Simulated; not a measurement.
# MgF2 (P4_2/mnm): Pb_Mg, q = +1, part 2 of 2

One charge state (+1) of a substitutional impurity in MgF2 (P4_2/mnm), run in a cell of 72 host atoms with 1 Mg taken out and 1 Pb put in.

Plane-wave PAW DFT, PBEsol; relaxation and single points of a defect supercell at fixed charge in a uniform background.

So far: Starting point; Geometry, PBEsol.

## Step 3: Single point on the relaxed structure

Level of this step: plane-wave PAW DFT, PBEsol; single point of a charged defect supercell on the structure relaxed with PBEsol; PAW set soft_1.

The relaxed structure is kept and the sampling changed to a 2×2×2 shifted mesh. This run also reports how far each state near the gap is spread, and the spin density at the nuclei.

The sampling is now a 2×2×2 shifted mesh.

qp1_M1.point/input.yaml reads:

```yaml
crystal:
  checkpoint: "../qp1_M1.relax.run"
  host: checkpoint
total_charge: 1
basis:
  ecutwfc: 420
  xc_grid: 2
hamiltonian:
  xc: pbesol
  pseudopotentials: { kind: paw, paw: { folder: soft_1 }, xc_functional: pbe }
kpoints:
  mp_grid: { grid: [2, 2, 2], shift: [0.5, 0.5, 0.5] }
magnetization:
  spin_polarized: true
  initial_magnetization: 1
  spin_locking: { lock_magnetization: hard }
scf:
  occupations: { method: fermi_dirac, width: 0.01 }
  max_iter: 80
output:
  forces: true
  eigenvalues: true
  charged_corrections:
    epsilon: [2.03, 2.03, 2.06]
    static_epsilon: [5.73, 5.73, 4.84]
    defect_position: [0.5, 0.5, 0.666667]
  eigenstates: { localisation: true }
  populations: true
  efg: {}
  band_densities: [{ bands: [v1, v1] }, { bands: [c1, c1] }]
  write_density: true
  write_potential: true
  volumetric_format: npy
checkpoint:
  read: "../qp1_M1.relax.run"
  write: "../qp1_M1.point.run"
  compress: false
  write_wavefunctions: false
  write_every: 100000
```

Launch:

```console
dft run input.yaml --threads 4 --pin off --max-ram 7536MiB --backend cpu --events-out ev --progress --plain --runs-dir out
```

Numbers of over 12 decimals in the logs are rounded to 6 here.

The program printed:

```text
[...]
crystal.checkpoint: the structure is that of <dir>, a `relax` run, at its step 5: its result, under pbesol at a charge of 1 e; 72 atoms read, 0 with a starting moment; crystal.structure_sha256 for this input is
Pb: output.efg is read without spin–orbit coupling, which moves field gradients at and beside such atoms by some per cent and up to a factor of two; PAW files take it under magnetization.noncollinear and magnetization.spin_orbit
[...]
Crystal: 72 atoms, lattice volume = 791.292 Å³
Basis set: ecut = 420 eV, 15483 PW (Γ), exchange–correlation on 128×128×128 points (8 copies of the dense FFT grid, shifted against one another)
Bands: 362, of which v1, the nominal top of the filled ones, is band 290 counted from 1 (289 counted from 0)
Symmetry: 1 space group operations
[...]
k-points: 4 of 8 (time reversal used)
[...]
Stability of the state it starts from, as read at its close in the collinear treatment: not read negative (Ritz values of 1 − χ₀K, real part plus size of imaginary part, from 1.0 to 1.3, by its mixing steps under no symmetry); [...]
Starting moments: Σ|m| = 1 μB on 72 of 72 sites; this step starts from the density that it was given
[...]
iter 1 solved again at ethr=4.88e-8 eV; its pass at ethr=3.10e-3 eV (dr2=2.83e-4 eV) is discarded
[...]
SCF iter   5: F=-94275.033097 eV  HF=-94275.033097 eV  |F-HF|=1.48e-9  |Δ(HF+E_count)|=  7.13e-10  Δρ=4.26e-7 (↑4.26e-7 ↓3.73e-7)  dr2=3.06e-9  dr2_m=1.45e-10  M=1.000 μB ∫|m|=1.161 μB  ethr=1.76e-12  ⟨swp⟩=7.0  Hψ=14638  notcnv=0
SCF 1 converged in 5 iterations: F = -94275.033097 eV  dr2 = 3.06e-9
[...]
SCF converged after 5 iterations
Magnetization: 1.0000 μB (290.0000 up, 289.0000 down)
Absolute magnetization: 1.0626 μB (∫|ρ↑−ρ↓|, with the PAW one-centre terms)
[...]
Per-site moments (μB) at R_I (Å): [(1.1978064764587339e-5, 0.818898), (3.590948370100897e-6, 0.812014), (0.000478748, 0.824177), [... 69 left out ...]
Free energy (F): -94275.033097 eV
[...]
Internal energy: -94275.033097 eV  (E = F + TS)
E sigma→0 (E₀):  -94275.033097 eV
Fermi energy:    4.395575 (↑ 7.038324, ↓ 3.545441) eV
[...]
--- Forces (eV/Å), atoms counted from 1 ---
  atom   1  Mg     0.00126895     0.00023889     0.00116233
  atom   2  Mg     0.00004354    -0.00047728    -0.00159999
  [... 12 atoms left out ...]
  atom  15  F      0.00385717     0.00381933    -0.00027150
  [... 12 atoms left out ...]
  atom  28  F     -0.00178003     0.00192595    -0.00029283
  [... 5 atoms left out ...]
  atom  34  F     -0.00203049     0.00076709    -0.00039655
  [... 13 atoms left out ...]
  atom  48  F      0.00183312    -0.00102016    -0.00049051
  [... 2 atoms left out ...]
  atom  51  F      0.00056382    -0.00027191    -0.00009204
  [... 2 atoms left out ...]
  atom  54  F      0.00132021    -0.00183132     0.00013829
  [... 1 atom left out ...]
  atom  56  Mg    -0.00008588     0.00124130    -0.00228980
  [... 5 atoms left out ...]
  atom  62  Mg    -0.00121473    -0.00084532     0.00173690
  [... 5 atoms left out ...]
  atom  68  Pb     0.00051849    -0.00078417    -0.00054621
  [... 2 atoms left out ...]
  atom  71  F     -0.00394554    -0.00230525    -0.00032883
  [... 1 atom left out ...]
  max |Σ_I F_I| component: 3.22e-6 eV/Å
--- PAW observables at the nuclei: V_zz in 10²¹ V/m², potentials from the cell's mean, atoms counted from 1 ---
  [... 28 lines on atoms farther from the defect left out ...]
  atom  15  F  V_zz =    +7.685113   η = 0.8839   by run symmetry: allowed
            electrostatic potential = -735.054020 V   contact ρ = 3116.517129 e/Å³   contact ρ_s (e/Å³): all electrons +0.690403, valence +0.903339
  [... 24 lines on atoms farther from the defect left out ...]
  atom  28  F  V_zz =    -7.568726   η = 0.7997   by run symmetry: allowed
[...]
atom  34  F  V_zz =    -7.568093   η = 0.7993   by run symmetry: allowed
[...]
atom  48  F  V_zz =    -7.563543   η = 0.8017   by run symmetry: allowed
[...]
atom  51  F  V_zz =    -4.203351   η = 0.3170   by run symmetry: allowed
[...]
atom  54  F  V_zz =    -7.566042   η = 0.8014   by run symmetry: allowed
[...]
atom  56  Mg V_zz =    -0.040033   η = 0.4344   by run symmetry: allowed
[...]
atom  62  Mg V_zz =    -0.039770   η = 0.4286   by run symmetry: allowed
[...]
atom  68  Pb V_zz =   +14.911176   η = 0.2941   by run symmetry: allowed
[...]
atom  71  F  V_zz =    +7.684551   η = 0.8840   by run symmetry: allowed
[...]
F Makov-Payne    = n/a  (the rows are of the electrons' constant alone; dft place-levels tells what screens the charge)
[...]
--- Band table (eV; the first three rows and the last of 8) ---
[...]
[... further k-points left out ...]
--- Löwdin populations: 72 sites ---
  site symbol       q [e]    m [muB]
     0     Mg      8.3424    -0.0000
     1     Mg      8.3411    -0.0000
  [... 12 atoms left out ...]
    14      F      7.6099     0.0887
  [... 12 atoms left out ...]
    27      F      7.6140     0.0873
  [... 5 atoms left out ...]
    33      F      7.6140     0.0873
  [... 13 atoms left out ...]
    47      F      7.6145     0.0866
  [... 2 atoms left out ...]
    50      F      7.7681     0.0007
  [... 2 atoms left out ...]
    53      F      7.6144     0.0866
  [... 1 atom left out ...]
    55     Mg      8.3386     0.0024
  [... 5 atoms left out ...]
    61     Mg      8.3386     0.0024
  [... 5 atoms left out ...]
    67     Pb     12.5598     0.4207
  [... 2 atoms left out ...]
    70      F      7.6099     0.0887
  [... 1 atom left out ...]
  spilling = 0.004208 (of n_electrons = 579.000000)
--- Band densities, each state counted as filled ---
  window                                       electrons  max residual (eV)  cut levels
  bands: [v1, v1]                    1.000000 + 1.000000             1.9e-4           0
  bands: [c1, c1]                    1.000000 + 1.000000             1.8e-4           0
```

Run time: 3.8 min. Hardware: 4 threads of Arm Neoverse V1, shared host; peak memory 5.3 GiB.

In the SCF lines HF is the Harris–Foulkes energy and dr2 the Hartree energy of the density residual, in eV; the loop may stop once dr2 is under the threshold and the program's other checks hold. Hψ counts applications of the Hamiltonian.

Under PBEsol at a 2×2×2 shifted mesh the largest force component on this structure is 0.00 eV/Å.

From eigenstates.tsv, first k-point; energies on the run's zero. The participation number counts the atoms that a state is spread over, of 72; bands count from 0.

```
spin  band  energy (eV)  occupation  participation  largest share on  share
down   283        2.205        1.00           24.9               F21   0.05
down   284        2.222        1.00           27.2               F24   0.07
down   285        2.268        1.00           33.7               F16   0.05
down   286        2.292        1.00           20.3               F60   0.08
down   287        2.345        1.00           19.0               F58   0.07
down   288        2.503        1.00           33.0                F4   0.05
down   289        4.588        0.00            6.1              Pb68   0.32
down   290       10.158        0.00           65.3              Pb68   0.04
down   291       10.229        0.00            7.9              Pb68   0.30
down   292       10.824        0.00           18.9              Pb68   0.16
down   293       11.258        0.00           11.9              Pb68   0.22
  up   284        2.216        1.00           27.8               F24   0.07
  up   285        2.263        1.00           33.3               F16   0.05
  up   286        2.290        1.00           20.2               F60   0.08
  up   287        2.340        1.00           19.0               F58   0.07
  up   288        2.498        1.00           32.9                F4   0.05
  up   289        4.205        1.00            6.2              Pb68   0.32
  up   290        9.985        0.00            6.8              Pb68   0.34
  up   291       10.121        0.00           58.2              Pb68   0.06
  up   292       10.687        0.00           14.6              Pb68   0.19
  up   293       11.081        0.00           12.0              Pb68   0.23
  up   294       11.624        0.00           53.5              Pb68   0.05
```

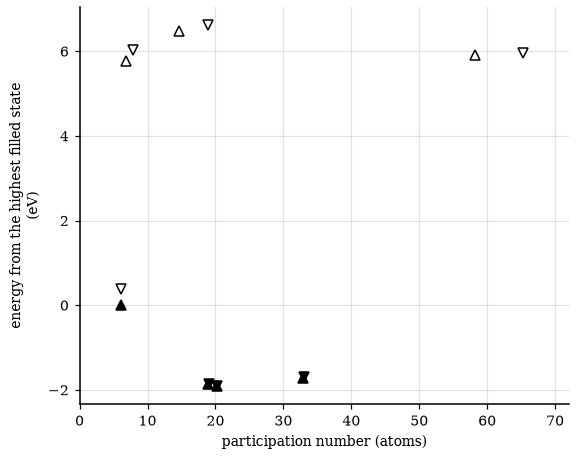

States next to the filling edge at the first k-point: energy against spread. Filled marks are occupied, open marks empty; triangles up and down are the spins.

Under PBEsol at the first k-point of a 2×2×2 shifted mesh, the highest filled state is spin up, spread over 6 of 72 atoms, and the lowest empty one, 0.38 eV above it, is spin down, spread over 6 of 72 atoms.

Löwdin populations of the atoms near the centre, and their excess over far atoms of the same element, which can also hold differences between inequivalent host sites (the log counts sites from 0):

```
atom  distance from the centre (Å)  electrons  excess
Pb68                          0.01     12.560       -
 F71                          2.18      7.610  -0.164
 F15                          2.18      7.610  -0.164
 F54                          2.21      7.614  -0.160
 F48                          2.21      7.615  -0.160
 F34                          2.22      7.614  -0.160
 F28                          2.22      7.614  -0.160
Mg56                          3.16      8.339  -0.003
```

The largest moments in the atoms' spheres: Pb68 0.17, F15 0.09, F71 0.09, F28 0.09, F34 0.09, F54 0.09 μB.

Isotropic hyperfine couplings from the contact spin densities (Fermi contact term with core polarisation, no dipolar part), the largest:

```
atom  isotope  distance from the centre (Å)  contact spin density (e/Å³)  A (MHz)
Pb68    207Pb                          0.01                          320  44969.8
 F15      19F                          2.18                        0.690    430.5
 F71      19F                          2.18                        0.690    430.0
 F34      19F                          2.22                        0.546    340.5
 F28      19F                          2.22                        0.546    340.5
 F54      19F                          2.21                        0.543    338.4
 F48      19F                          2.21                        0.543    338.3
 F17      19F                          4.62                       0.0275     17.1
 F69      19F                          4.61                       0.0275     17.1
 F22      19F                          4.78                      0.00782      4.9
```

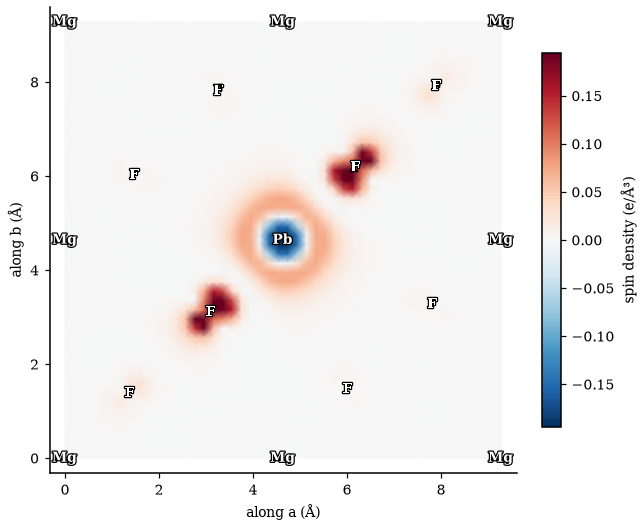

Spin density in the ab plane at fractional z = 0.667, through the centre, with atoms of Mg and F and Pb within 0.45 Å of it.

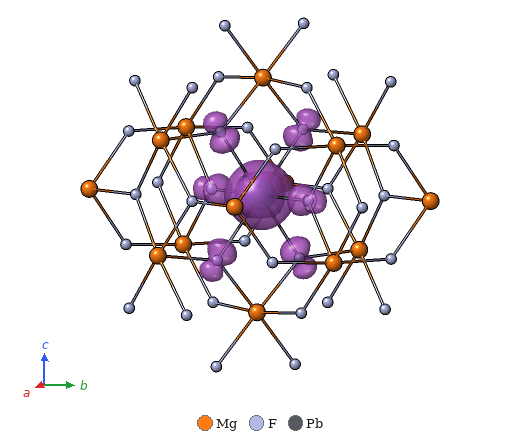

Surfaces of spin density = ±0.065 e/Å³, which hold about 50 % of the integral of its size. The two colours are the two signs. Atoms within 5.5 Å of the centre are drawn.

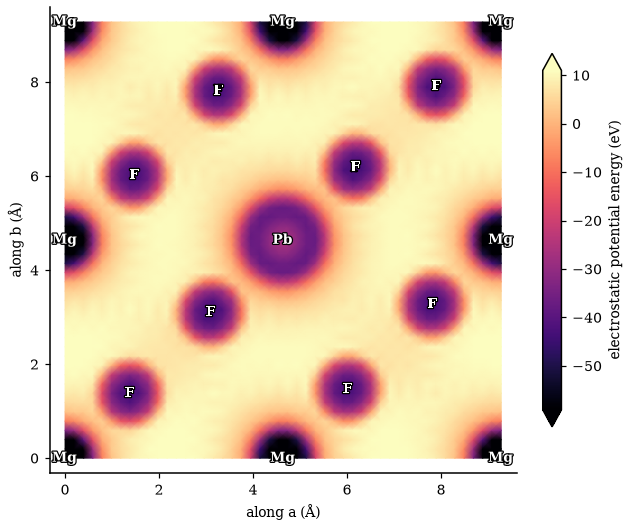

Electrostatic potential energy in the ab plane at fractional z = 0.667, through the centre, with atoms of Mg and F and Pb within 0.45 Å of it. With pseudopotentials it is smooth inside the atoms' cores, unlike the true potential.

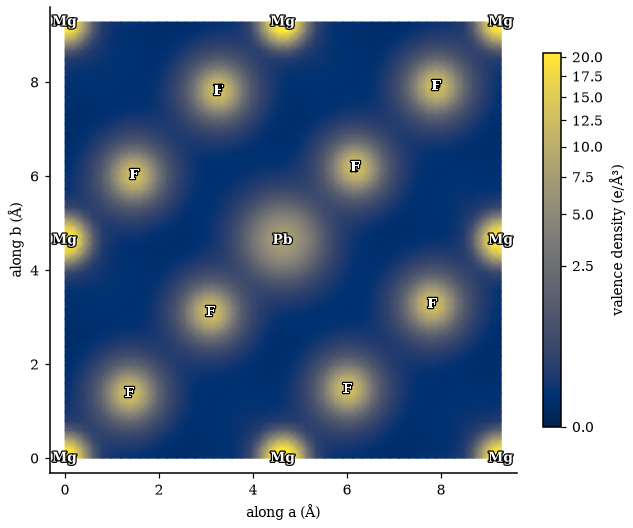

Valence density in the ab plane at fractional z = 0.667, through the centre, with atoms of Mg and F and Pb within 0.45 Å of it. It is the smooth field of the valence electrons, not physical close to the nuclei. The colour scale is stretched toward low values.

From the caveats of place-levels on the PBEsol run of this state at a 2×2×2 shifted mesh, each cut to its opening words:

- charge +1 (1 μB): its alignment with the host at atomic sites is doubtful: the mean over the far sites moves by +0.0879 eV from their farther parts to their nearer, more than [...]
- charge +1 (1 μB): its displacements don't fall off away from the defect: farther atoms stand 0.033 Å off the host's places
- charge +1 (1 μB): flagged: stability check not made

## Step 4: Results

| Property | Result |
| --- | --- |
| charge | +1 |
| total moment | 1.00 μB, locked in the input |
| energy gained in the first finished relaxation of this state as set up | 3.35 eV, from the randomly displaced start |
| largest displacement from the ideal sites | 0.22 Å |
| neighbours of Pb68 | F 2.18, F 2.18, F 2.21, F 2.21, F 2.21, F 2.21 Å |
| correction by place-levels, image charge and alignment (PBEsol) | 0.71 eV |
| move of Pb68 off its site | 0.00 Å |
| highest filled state at the first k-point | spin up, spread over 6 of 72 atoms |
| lowest empty state at the first k-point | 0.38 eV above it, spin down, spread over 6 of 72 atoms |
| largest moment in an atom's sphere | 0.17 μB on Pb68 |
| largest contact hyperfine coupling | 44970 MHz (207Pb, Pb68) |

**Reading.** At charge +1 the cell relaxes by 3.35 eV from its start (a figure that depends in part on that start) in its first finished relaxation; after the last one (PBEsol) atoms stand up to 0.22 Å from the ideal sites; at the first k-point the highest filled state is spread over 6 of 72 atoms and the lowest empty one lies 0.38 eV above it. place-levels (PBEsol) holds charge +1 at 1 μB, and puts (+1/0) at 1.50 eV above the valence top, with a gap of 6.89 eV. The energy fell by 3.355 eV from the randomly displaced start; against the sites as typed, F34 ends farthest off, by 0.22 Å, once the mean shift is taken out. Against a neutral run at the same places, place-levels reads the difference in charge as narrow (1.31 Å where it is widest against the cell, wide from 1.59 Å); the carrier so read can be that of either run. What this leaves open: PBEsol makes the gap too small and tends to spread out bound carriers; spin–orbit coupling, which can matter with heavy atoms, is left out.

[Logs are printed without paths, hosts, clocks, repeated set-up lines and the standing remarks that a program may print on its own settings, such as how far it seeks lower states.]

[Hosts, paths, dates, database ids (printed as entryN), source tags and the programs' standing remarks are cut or masked in the printed files.]

[A defect's name tells the site on which it was built; relaxed atoms can leave that site.]

[For some hosts the program warned that the k-mesh of the response run may be too coarse for force constants and the static dielectric constant; such warnings are not shown here.]
